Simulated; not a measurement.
## Run report: Sr$_{2}$O$_{2}$ (charge −1), molecular dynamics

The run: molecular dynamics of Sr$_{2}$O$_{2}$, charge −1, multiplicity 2. Method and program: UKS r2SCAN-d3bj/def2-SVP.

The geometry comes from this level: r2SCAN-D4/def2-TZVPD. Figures and captions count atoms from 1; the log counts them from 0 in places.

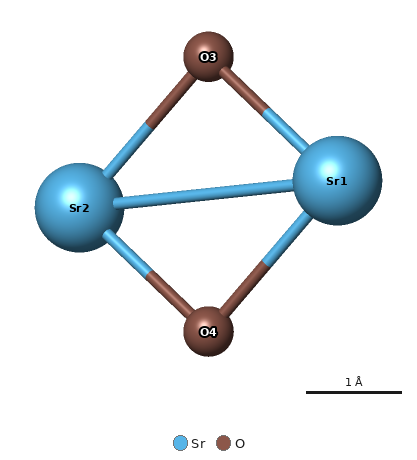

Fig. 1: The structure as given in the input (ball-and-stick view, seen at a tilt; atoms are numbered from 1 in the order of the input). Sticks mark near contacts.

Input:
```yaml
crystal:
  periodic: [false, false, false]
  atoms:
    - {symbol: Sr, position_ang: [0.521315, -1.531557, -0.219289]}
    - {symbol: Sr, position_ang: [-0.521237, 1.531540, 0.219663]}
    - {symbol: O, position_ang: [1.312176, 0.505164, -0.408511]}
    - {symbol: O, position_ang: [-1.312254, -0.505157, 0.408146]}
basis:
  gaussian: {orbitals: def2-SVP}
total_charge: -1
magnetization: {spin_polarized: true, initial_magnetization: 1}
hamiltonian: {xc: {name: r2SCAN}, dispersion: d3bj}
md: {timestep: 2 fs, n_steps: 15, ensemble: nvt_nose_hoover, temperature: 1500, initial_velocities: maxwell_boltzmann, seed: 687}
scf: {omitted_lower_state_checks: [starts]}
```

Run on 2 threads of Arm Neoverse V2, 23 GiB of memory available, shared host.

Launched with:
```bash
dft run in.yaml --threads 2 --pin off --events-out ev --progress --plain --max-ram 4352MiB
```

What the program printed:
```
Warning: the engine holds no damping parameters fitted to this dispersion correction and functional, so the run takes those fitted to r2scan beside the three-body term, which d3bj leaves out (hamiltonian.dispersion, under Limitations)
Functional definition: r2SCAN
  name "r2SCAN"
  cite "Furness, Kaplan, Ning, Perdew & Sun, J. Phys. Chem. Lett. 11, 8208 (2020) doi:10.1021/acs.jpclett.0c02405"
  cite "Furness, Kaplan, Ning, Perdew & Sun, J. Phys. Chem. Lett. 11, 9248 (2020) doi:10.1021/acs.jpclett.0c03077"
  parent r2scan
  parameter k0 = 0.174
  parameter k1 = 0.065
  parameter a1 = 4.9479
  exchange = r2scan_x(k0 = k0, k1 = k1, a1 = a1)
  correlation = r2scan_c
these checks for a lower state are left out or cut short: starts
848 factors; their error is unknown
mean field evaluation 1: about -5758.5896 eV, gradient 3.3e1 eV
mean field evaluation 2: about -5301.4651 eV, gradient 1.5e2 eV
mean field evaluation 4: about -5763.0290 eV, gradient 1.3e1 eV
mean field evaluation 8: about -5763.7124 eV, gradient 4.3e-1 eV
mean field evaluation 16: about -5763.6723 eV, gradient 3.3e-4 eV
mean field -5763.67226306 eV, -211.8110489100 hartree, gradient 4.7e-5 eV, S^2 0.760923; 0 other end points of the search recorded, 0 dependent functions left out
the calculation of the forces begins
reference -5763.67230607 eV, -211.8110504907 hartree; 19, 18 occupied and 55, 56 virtual orbitals, 848 factors
md step     0: t =     0.00 fs  T =  1500.0 K  F+E_penalty+E_count = -5763.69055780 eV  E_kin = 0.387780 eV  conserved = -5763.30277780 eV  (34 SCF iters)
these checks for a lower state are left out or cut short: starts, cluster_reference, orbital_swaps, neighbouring_geometries, increment
848 factors; their error is unknown
mean field -5763.66267572 eV, -211.8106965817 hartree, gradient 1.3e-5 eV, S^2 0.760538; 0 other end points of the search recorded, 0 dependent functions left out
[... from here on the field's lines of each further geometry are left out, up to the last ...]
md step     1: t =     2.00 fs  T =  1463.1 K  F+E_penalty+E_count = -5763.68096761 eV  E_kin = 0.378229 eV  conserved = -5763.30274002 eV  (38 SCF iters)
md step     2: t =     4.00 fs  T =  1374.4 K  F+E_penalty+E_count = -5763.65791601 eV  E_kin = 0.355310 eV  conserved = -5763.30261655 eV  (38 SCF iters)
md step     3: t =     6.00 fs  T =  1241.6 K  F+E_penalty+E_count = -5763.62336285 eV  E_kin = 0.320986 eV  conserved = -5763.30241861 eV  (38 SCF iters)
md step     4: t =     8.00 fs  T =  1076.8 K  F+E_penalty+E_count = -5763.58042774 eV  E_kin = 0.278374 eV  conserved = -5763.30216539 eV  (37 SCF iters)
md step     5: t =    10.00 fs  T =   895.2 K  F+E_penalty+E_count = -5763.53307711 eV  E_kin = 0.231420 eV  conserved = -5763.30188537 eV  (38 SCF iters)
md step     6: t =    12.00 fs  T =   713.4 K  F+E_penalty+E_count = -5763.48566504 eV  E_kin = 0.184438 eV  conserved = -5763.30161702 eV  (40 SCF iters)
md step     7: t =    14.00 fs  T =   547.5 K  F+E_penalty+E_count = -5763.44234651 eV  E_kin = 0.141531 eV  conserved = -5763.30139986 eV  (39 SCF iters)
md step     8: t =    16.00 fs  T =   410.0 K  F+E_penalty+E_count = -5763.40647575 eV  E_kin = 0.106006 eV  conserved = -5763.30126412 eV  (35 SCF iters)
md step     9: t =    18.00 fs  T =   309.2 K  F+E_penalty+E_count = -5763.38014942 eV  E_kin = 0.079934 eV  conserved = -5763.30122165 eV  (42 SCF iters)
md step    10: t =    20.00 fs  T =   247.5 K  F+E_penalty+E_count = -5763.36402723 eV  E_kin = 0.063982 eV  conserved = -5763.30126232 eV  (36 SCF iters)
md step    11: t =    22.00 fs  T =   222.6 K  F+E_penalty+E_count = -5763.35747614 eV  E_kin = 0.057554 eV  conserved = -5763.30135909 eV  (36 SCF iters)
md step    12: t =    24.00 fs  T =   228.9 K  F+E_penalty+E_count = -5763.35897303 eV  E_kin = 0.059185 eV  conserved = -5763.30147741 eV  (42 SCF iters)
md step    13: t =    26.00 fs  T =   259.3 K  F+E_penalty+E_count = -5763.36662403 eV  E_kin = 0.067044 eV  conserved = -5763.30158616 eV  (42 SCF iters)
md step    14: t =    28.00 fs  T =   307.1 K  F+E_penalty+E_count = -5763.37864066 eV  E_kin = 0.079401 eV  conserved = -5763.30166516 eV  (36 SCF iters)
the calculation of the forces begins
reference -5763.37549251 eV, -211.8001427933 hartree; 19, 18 occupied and 55, 56 virtual orbitals, 848 factors
these checks for a lower state are left out or cut short: starts
848 factors; their error is unknown
mean field -5763.37545163 eV, -211.8001412913 hartree, gradient 1.1e-5 eV, S^2 0.758657; 0 other end points of the search recorded, 0 dependent functions left out
the calculation of the forces begins
reference -5763.37549251 eV, -211.8001427933 hartree; 19, 18 occupied and 55, 56 virtual orbitals, 848 factors
md step    15: t =    30.00 fs  T =   367.2 K  F+E_penalty+E_count = -5763.39365782 eV  E_kin = 0.094932 eV  conserved = -5763.30170805 eV  (19 SCF iters)
```

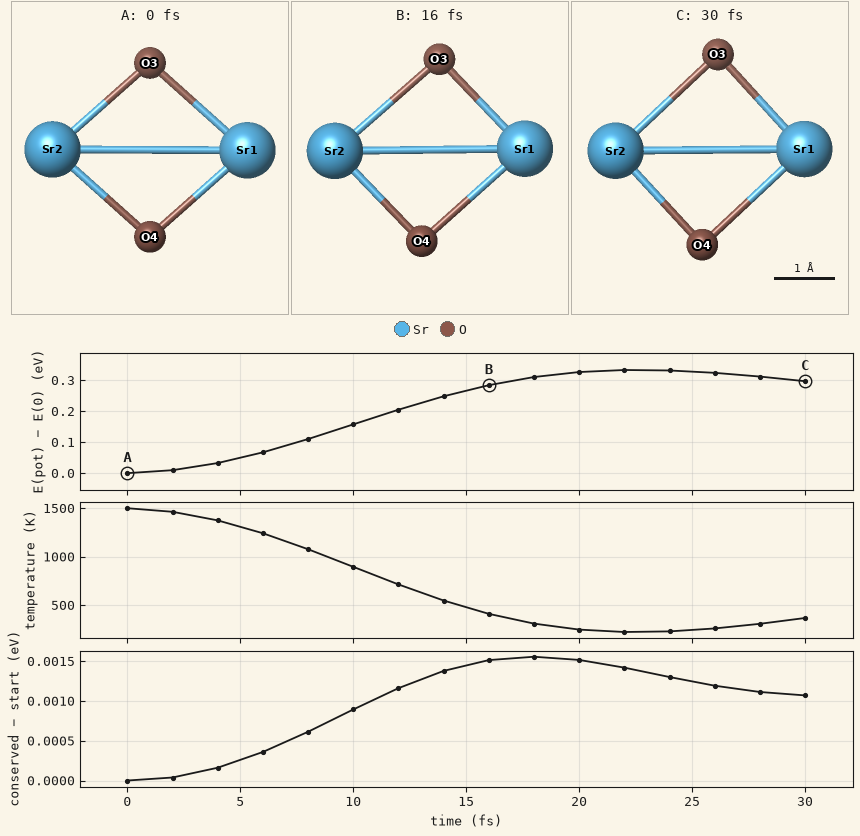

Fig. 2: Frames of the molecular dynamics (ball-and-stick, seen on its broad side) above the curves, on which the letters mark them. The trajectory kept here has 16 frames over 30 fs. The temperature starts at 1500 K, ranges from 223 to 1500 K and averages 294 K over the second half. The potential energy ends 0.297 eV above its first value. The conserved quantity stays within 0.0016 eV. After an unweighted best fit of the last frame on the first, the root-mean-square displacement is 0.13 Å.

```
Total energy: -5763.39369869 eV, -211.8008118583 hartree
Atom 0 at     0.520964    -1.475331    -0.219840 Å, force    -0.523659    -0.951054     0.151970 eV/Å
Atom 1 at    -0.523554     1.475730     0.216090 Å, force     0.580334     0.961400    -0.142259 eV/Å
Atom 2 at     1.485442     0.426210    -0.453443 Å, force    -0.937672     0.620849     0.310121 eV/Å
Atom 3 at    -1.470907    -0.428480     0.475660 Å, force     0.880997    -0.631194    -0.319832 eV/Å
Dipole moment:    -0.001138    -0.013711     0.003131 e Å
Checks for a lower state left out: starts
```

Trajectory as extended XYZ (Å, eV, eV/Å), 16 frames, from step=0 to step=15:
```
4
Properties=species:S:1:pos:R:3:forces:R:3 step=0 time_fs=0.0 energy=-5763.69056 temperature=1500.0
Sr    0.5213   -1.5316   -0.2193    0.1329  -0.3893  -0.0563
Sr   -0.5212    1.5315    0.2197   -0.1324   0.3893   0.0554
O     1.3122    0.5052   -0.4085    0.1789   0.0688  -0.0553
O    -1.3123   -0.5052    0.4081   -0.1795  -0.0688   0.0562
4
Properties=species:S:1:pos:R:3:forces:R:3 step=1 time_fs=2.0 energy=-5763.68097 temperature=1463.1
Sr    0.5229   -1.5239   -0.2197   -0.0334  -0.5805  -0.0077
Sr   -0.5227    1.5248    0.2197    0.0188   0.5191   0.0118
O     1.3258    0.4827   -0.4127    0.0915   0.3083  -0.0202
O    -1.3265   -0.4872    0.4143   -0.0769  -0.2468   0.0160
4
Properties=species:S:1:pos:R:3:forces:R:3 step=2 time_fs=4.0 energy=-5763.65792 temperature=1374.4
Sr    0.5245   -1.5166   -0.2202   -0.1956  -0.7898   0.0389
Sr   -0.5242    1.5182    0.2198    0.1595   0.6599  -0.0280
O     1.3397    0.4611   -0.4169    0.0244   0.5516   0.0087
O    -1.3409   -0.4699    0.4205    0.0118  -0.4218  -0.0195
4
Properties=species:S:1:pos:R:3:forces:R:3 step=3 time_fs=6.0 energy=-5763.62336 temperature=1241.6
Sr    0.5260   -1.5096   -0.2206   -0.3503  -1.0074   0.0826
Sr   -0.5256    1.5119    0.2199    0.2878   0.8061  -0.0638
O     1.3537    0.4407   -0.4212   -0.0247   0.7900   0.0316
O    -1.3553   -0.4536    0.4267    0.0871  -0.5886  -0.0504
4
Properties=species:S:1:pos:R:3:forces:R:3 step=4 time_fs=8.0 energy=-5763.58043 temperature=1076.8
Sr    0.5273   -1.5030   -0.2210   -0.4937  -1.2211   0.1225
Sr   -0.5269    1.5060    0.2200    0.4025   0.9499  -0.0954
O     1.3675    0.4223   -0.4253   -0.0602   1.0129   0.0500
O    -1.3694   -0.4387    0.4327    0.1514  -0.7417  -0.0771
4
Properties=species:S:1:pos:R:3:forces:R:3 step=5 time_fs=10.0 energy=-5763.53308 temperature=895.2
Sr    0.5285   -1.4970   -0.2213   -0.6213  -1.4164   0.1577
Sr   -0.5280    1.5005    0.2200    0.5020   1.0834  -0.1226
O     1.3813    0.4063   -0.4293   -0.0886   1.2082   0.0653
O    -1.3832   -0.4256    0.4386    0.2079  -0.8752  -0.1004
4
Properties=species:S:1:pos:R:3:forces:R:3 step=6 time_fs=12.0 energy=-5763.48567 temperature=713.4
Sr    0.5293   -1.4916   -0.2216   -0.7277  -1.5789   0.1869
Sr   -0.5289    1.4955    0.2199    0.5849   1.1984  -0.1451
O     1.3948    0.3932   -0.4332   -0.1176   1.3638   0.0797
O    -1.3965   -0.4146    0.4442    0.2604  -0.9833  -0.1215
4
Properties=species:S:1:pos:R:3:forces:R:3 step=7 time_fs=14.0 energy=-5763.44235 temperature=547.5
Sr    0.5298   -1.4869   -0.2218   -0.8080  -1.6954   0.2092
Sr   -0.5296    1.4910    0.2198    0.6500   1.2877  -0.1628
O     1.4080    0.3833   -0.4369   -0.1548   1.4691   0.0951
O    -1.4092   -0.4060    0.4495    0.3129  -1.0614  -0.1415
4
Properties=species:S:1:pos:R:3:forces:R:3 step=8 time_fs=16.0 energy=-5763.40648 temperature=410.0
Sr    0.5300   -1.4829   -0.2219   -0.8587  -1.7569   0.2238
Sr   -0.5299    1.4871    0.2196    0.6965   1.3458  -0.1754
O     1.4209    0.3771   -0.4403   -0.2067   1.5173   0.1132
O    -1.4212   -0.3999    0.4545    0.3688  -1.1062  -0.1616
4
Properties=species:S:1:pos:R:3:forces:R:3 step=9 time_fs=18.0 energy=-5763.38015 temperature=309.2
Sr    0.5298   -1.4797   -0.2219   -0.8782  -1.7599   0.2305
Sr   -0.5300    1.4837    0.2194    0.7245   1.3700  -0.1831
O     1.4333    0.3745   -0.4435   -0.2770   1.5064   0.1352
O    -1.4322   -0.3965    0.4591    0.4307  -1.1166  -0.1825
4
Properties=species:S:1:pos:R:3:forces:R:3 step=10 time_fs=20.0 energy=-5763.36403 temperature=247.5
Sr    0.5292   -1.4773   -0.2218   -0.8676  -1.7065   0.2296
Sr   -0.5297    1.4810    0.2190    0.7346   1.3603  -0.1859
O     1.4451    0.3755   -0.4464   -0.3664   1.4398   0.1612
O    -1.4423   -0.3958    0.4633    0.4995  -1.0937  -0.2048
4
Properties=species:S:1:pos:R:3:forces:R:3 step=11 time_fs=22.0 energy=-5763.35748 temperature=222.6
Sr    0.5283   -1.4756   -0.2216   -0.8303  -1.6045   0.2220
Sr   -0.5291    1.4789    0.2186    0.7281   1.3196  -0.1843
O     1.4560    0.3800   -0.4489   -0.4724   1.3255   0.1906
O    -1.4511   -0.3977    0.4670    0.5746  -1.0406  -0.2283
4
Properties=species:S:1:pos:R:3:forces:R:3 step=12 time_fs=24.0 energy=-5763.35897 temperature=228.9
Sr    0.5269   -1.4747   -0.2213   -0.7715  -1.4650   0.2091
Sr   -0.5282    1.4773    0.2181    0.7072   1.2526  -0.1785
O     1.4657    0.3877   -0.4509   -0.5896   1.1744   0.2220
O    -1.4586   -0.4021    0.4701    0.6539  -0.9620  -0.2525
4
Properties=species:S:1:pos:R:3:forces:R:3 step=13 time_fs=26.0 energy=-5763.36662 temperature=259.3
Sr    0.5252   -1.4743   -0.2209   -0.6971  -1.3012   0.1922
Sr   -0.5269    1.4763    0.2175    0.6741   1.1660  -0.1692
O     1.4741    0.3982   -0.4524   -0.7112   0.9989   0.2537
O    -1.4645   -0.4089    0.4726    0.7342  -0.8637  -0.2767
4
Properties=species:S:1:pos:R:3:forces:R:3 step=14 time_fs=28.0 energy=-5763.37864 temperature=307.1
Sr    0.5232   -1.4746   -0.2204   -0.6129  -1.1260   0.1729
Sr   -0.5254    1.4758    0.2168    0.6311   1.0666  -0.1570
O     1.4808    0.4112   -0.4532   -0.8296   0.8110   0.2837
O    -1.4687   -0.4178    0.4745    0.8114  -0.7516  -0.2996
4
Properties=species:S:1:pos:R:3:forces:R:3 step=15 time_fs=30.0 energy=-5763.39366 temperature=367.2
Sr    0.5210   -1.4753   -0.2198   -0.5237  -0.9511   0.1520
Sr   -0.5236    1.4757    0.2161    0.5803   0.9614  -0.1423
O     1.4854    0.4262   -0.4534   -0.9377   0.6208   0.3101
O    -1.4709   -0.4285    0.4757    0.8810  -0.6312  -0.3198
```

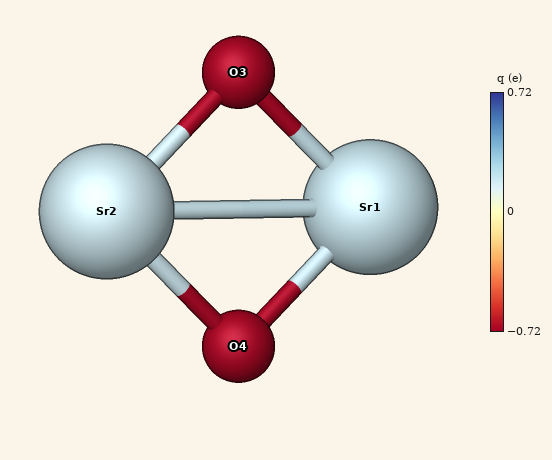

Fig. 3: Mulliken charges, as the colour of each atom (ball-and-stick view, seen at a tilt; atoms are numbered from 1 in the order of the input). By element: Sr +0.18 to +0.19 and O −0.69 e.

Summary:

```csv
quantity,value
outcome,finished
mean temperature over the second half,294 K
trajectory,"15 steps, 30 fs"
ensemble,nvt_nose_hoover
temperature in the input,1500 K
time step,2 fs
potential energy (last step),−5763.3937 eV
mean-field energy (last step),−5763.3755 eV
dispersion energy (last step),−0.0182 eV
⟨S²⟩ (last step),0.759
SCF solution under orbital rotations (last step),stable
largest force (length of the vector) (last step),1.167 eV/Å
wall time,76 s (CPU time 2.5 min)
peak memory,0.32 GiB
```

Notes:

Warnings of the run: the dispersion correction has no parameters fitted for this combination and takes those fitted for r2SCAN with other terms. So short a trajectory is not equilibrated. The temperature stays far from the 1500 K of the thermostat over the second half: the run isn't equilibrated.
